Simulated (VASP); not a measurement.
# Atoms in CeIn₅Rh

CeIn₅Rh (space group P4/mmm, No. 123), a = 4.676 Å and c = 7.564 Å. Cell and atoms were relaxed with r²SCAN+U in VASP.

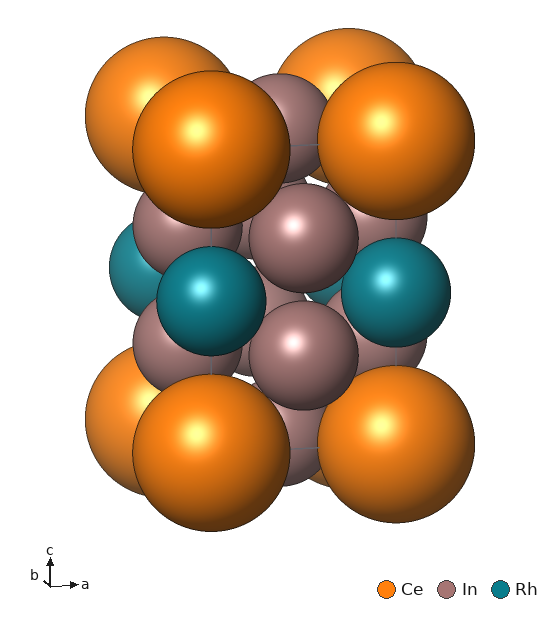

Balls are drawn so that nearest neighbours touch.

Around each Ce lie twelve In, at the corners of a cuboctahedron, 3.29–3.31 Å away. Of the 5 In atoms in the cell, 1 has four Ce neighbours, 3.31 Å away, in a flat square. The other 4 have two Ce, two Rh and one In neighbours, three at 2.76–2.93 Å and two at 3.29 Å. Each Rh has eight In neighbours, 2.76 Å away, at the corners of a cube.

With 1 formula unit in a cell of 165.4 Å³ the density is 8.21 g/cm³.

The run (VASP, cell relaxation, r2SCAN+U, spin-polarised, CeIn5Rh, 7 atoms, k-mesh 5×5×3, cutoff 400 eV) took 13 min on 4 MPI ranks of Intel Xeon 6975P-C (Granite Rapids), shared host.
